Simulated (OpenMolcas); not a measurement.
## V³⁺: multiconfigurational calculation

- system: V³⁺, among 5 point charges of −0.98 e at 1.9 Å, trigonal bipyramid (D3h), axial distortion 0.92, whose field is part of the energies.
- method: state-averaged SS-CASPT2, IPEA shift 0.25, imaginary shift 0.1 hartree, closed shells 3s 3p correlated, active space 2 electrons in the shell 3d, basis ANO-RCC-VDZP, DKH2 scalar Hamiltonian, spin-orbit coupling by RASSI with atomic mean-field integrals (OpenMolcas)

**Log (extracts)**
```
--- CASPT2 ---
Orbital specifications:
      -----------------------

      Symmetry species                           1
                                                 a
      Frozen orbitals                            5
      Inactive orbitals                          4
      Active orbitals                            5
      Secondary orbitals                        20
      Deleted orbitals                           0
      Number of basis functions                 34
Type of calculation                        SS-CASPT2
      Fock operator                              state-specific
      IPEA shift                                 0.25
      Real shift                                 0.00
      Imaginary shift                            0.10
      The input orbitals will be transformed to quasi-canonical
Reference energy:        -950.6285593772
      E2 (Non-variational):      -0.2116258747
      Shift correction:          -0.0000877780
      E2 (Variational):          -0.2117136527
      Total energy:            -950.8402730300
      Residual norm:              0.0000001796
      Reference weight:           0.96153
      Contributions to the CASPT2 correlation energy
      Active & Virtual Only:         -0.0037334609
      One Inactive Excited:          -0.0720576958
      Two Inactive Excited:          -0.1358347180
Reference energy:        -950.6285573666
      E2 (Non-variational):      -0.2116268333
      Shift correction:          -0.0000884881
      E2 (Variational):          -0.2117153214
      Total energy:            -950.8402726880
      Residual norm:              0.0000001781
      Reference weight:           0.96151
      Contributions to the CASPT2 correlation energy
      Active & Virtual Only:         -0.0037417879
      One Inactive Excited:          -0.0720500962
      Two Inactive Excited:          -0.1358349492
::    CASPT2 Root  1     Total energy:   -950.84027303
::    CASPT2 Root  2     Total energy:   -950.84027269
::    CASPT2 Root  3     Total energy:   -950.83624086
::    CASPT2 Root  4     Total energy:   -950.83177211
::    CASPT2 Root  5     Total energy:   -950.83177224
::    CASPT2 Root  6     Total energy:   -950.81331061
::    CASPT2 Root  7     Total energy:   -950.81375859
::    CASPT2 Root  8     Total energy:   -950.78007801
::    CASPT2 Root  9     Total energy:   -950.75589689
::    CASPT2 Root 10     Total energy:   -950.75589680
--- CASPT2 ---
Orbital specifications:
      -----------------------

      Symmetry species                           1
                                                 a
      Frozen orbitals                            5
      Inactive orbitals                          4
      Active orbitals                            5
      Secondary orbitals                        20
      Deleted orbitals                           0
      Number of basis functions                 34
Type of calculation                        SS-CASPT2
      Fock operator                              state-specific
      IPEA shift                                 0.25
      Real shift                                 0.00
      Imaginary shift                            0.10
      The input orbitals will be transformed to quasi-canonical
Reference energy:        -950.5648085794
      E2 (Non-variational):      -0.2229573079
      Shift correction:          -0.0001129739
      E2 (Variational):          -0.2230702818
      Total energy:            -950.7878788612
      Residual norm:              0.0000001604
      Reference weight:           0.95778
      Contributions to the CASPT2 correlation energy
      Active & Virtual Only:         -0.0086724236
      One Inactive Excited:          -0.0717018376
      Two Inactive Excited:          -0.1425830466
Reference energy:        -950.5648085791
      E2 (Non-variational):      -0.2229573076
      Shift correction:          -0.0001129962
      E2 (Variational):          -0.2230703038
      Total energy:            -950.7878788829
      Residual norm:              0.0000001604
      Reference weight:           0.95777
      Contributions to the CASPT2 correlation energy
      Active & Virtual Only:         -0.0086724428
      One Inactive Excited:          -0.0717018350
      Two Inactive Excited:          -0.1425830299
::    CASPT2 Root  1     Total energy:   -950.78787886
::    CASPT2 Root  2     Total energy:   -950.78787888
::    CASPT2 Root  3     Total energy:   -950.78447286
::    CASPT2 Root  4     Total energy:   -950.77699064
::    CASPT2 Root  5     Total energy:   -950.77713575
::    CASPT2 Root  6     Total energy:   -950.75589463
::    CASPT2 Root  7     Total energy:   -950.75603202
::    CASPT2 Root  8     Total energy:   -950.75374263
::    CASPT2 Root  9     Total energy:   -950.75368895
::    CASPT2 Root 10     Total energy:   -950.73743683
::    CASPT2 Root 11     Total energy:   -950.73757900
::    CASPT2 Root 12     Total energy:   -950.72220103
::    CASPT2 Root 13     Total energy:   -950.72220104
::    CASPT2 Root 14     Total energy:   -950.71673727
::    CASPT2 Root 15     Total energy:   -950.62293452
```

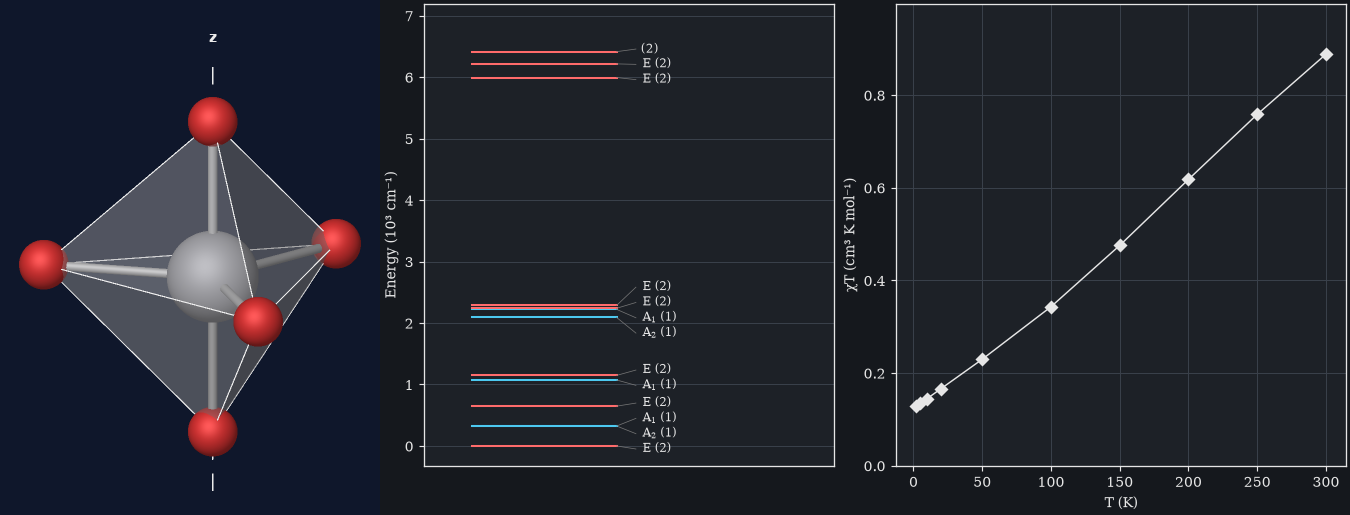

Fig. 1: V³⁺ (3d²) among 5 point charges of −0.98 e at 1.9 Å, arranged as: trigonal bipyramid (D3h), axial distortion 0.92, with its levels and susceptibility. Labels give the representation in O, Td, D4 or D3 as the site allows (double group for half-integer spin) where it could be assigned and, in brackets, the degeneracy; spin-free states, where drawn, share the zero of the spin-orbit levels. Powder susceptibility by Van Vleck's formula. The ground level is E, doubly degenerate, 100 % from states of spin multiplicity 3. Its principal g values are 0.00, 0.00 and 1.99, easy-axis. The next level lies at 324 cm⁻¹ (A₂). χT is 0.128 cm³ K mol⁻¹ at 2 K and 0.888 at 300 K, an effective moment of 2.67 μB.

**Input file**
```
&GATEWAY
Coord
1

V 0.0 0.0 0.0
Basis=ANO-RCC-VDZP
Group=NoSym
NoMove
AngMom=0.0 0.0 0.0
AMFI
XField
5 Angstrom 0
1.900000 0.000000 0.000000 -0.980000
-0.950000 1.645448 0.000000 -0.980000
-0.950000 -1.645448 0.000000 -0.980000
0.000000 0.000000 1.748000 -0.980000
0.000000 0.000000 -1.748000 -0.980000
&SEWARD
&RASSCF
FileOrb=start.orb
Symmetry=1
Spin=3
nActEl=2 0 0
Inactive=9
Ras2=5
CIRoot=10 10 1
SDav=10
CIMx=300
Iter=120 100
PrWF=0.3
OrbListing=Nothing
MaxOrb=0
>>> COPY $Project.JobIph JOB001
&RASSCF
FileOrb=start.orb
Symmetry=1
Spin=1
nActEl=2 0 0
Inactive=9
Ras2=5
CIRoot=15 15 1
SDav=15
CIMx=300
Iter=120 100
PrWF=0.3
OrbListing=Nothing
MaxOrb=0
>>> COPY $Project.JobIph JOB002
&RASSI
NrOfJobIphs=2 10 15
1 2 3 4 5 6 7 8 9 10
1 2 3 4 5 6 7 8 9 10 11 12 13 14 15
IphNames
JOB001
JOB002
EJob
SpinOrbit
DIPRint=1.0
SOCoupling=1000.0
Subsets=2
Property=9
'ANGMOM' 1 'ANGMOM' 2 'ANGMOM' 3 'MLTPL  1' 1 'MLTPL  1' 2 'MLTPL  1' 3
'AMFI' 1 'AMFI' 2 'AMFI' 3
SOProperty=3
'ANGMOM' 1 'ANGMOM' 2 'ANGMOM' 3
>>> COPY JOB001 $Project.JobIph
&CASPT2
Multistate=10 1 2 3 4 5 6 7 8 9 10
NoMult
Frozen=5
IPEA=0.25
Imaginary=0.1
MaxIter=60
WThr=0.0 0.3 0.05
PrWF=0.5
NoMix
>>> COPY JOB002 $Project.JobIph
&CASPT2
Multistate=15 1 2 3 4 5 6 7 8 9 10 11 12 13 14 15
NoMult
Frozen=5
IPEA=0.25
Imaginary=0.1
MaxIter=60
WThr=0.0 0.3 0.05
PrWF=0.5
NoMix
```

The file start.orb holds starting orbitals from an earlier step. A driver script formed the levels outside the program, from RASSI's spin-orbit matrix and the CASPT2 energies (for multi-state variants, the effective Hamiltonian), averaged over the components of each term or state. The log and the time are those of the CASPT2 step.

Launched with:
```bash
OMP_NUM_THREADS=1 MOLCAS_MEM=1689 MOLCAS_PROJECT=a pymolcas a.inp > a.log  # once for each step of the input, in one work folder
```

**Summary**

- outcome: converged
- energy of the lowest spin-free term: −950.84027 hartree
- energy of the lowest spin-orbit level: −950.84178 hartree
- CASPT2 correlation energy: −0.2117 hartree
- largest spread among components of a term: 98.3 cm⁻¹
- lowest reference weight: 0.949
- hardware: 1 thread of Intel Xeon (Sapphire Rapids), 10 GiB of memory available, shared host
- wall time: 1.8 s

**Notes**

The components of ³E, which symmetry makes degenerate, are split by 98 cm⁻¹ in CASPT2. This is an artefact; the levels of such states rest on averages and are uncertain by about as much. Limits: point charges lack covalency, field too small at true ligand charges.
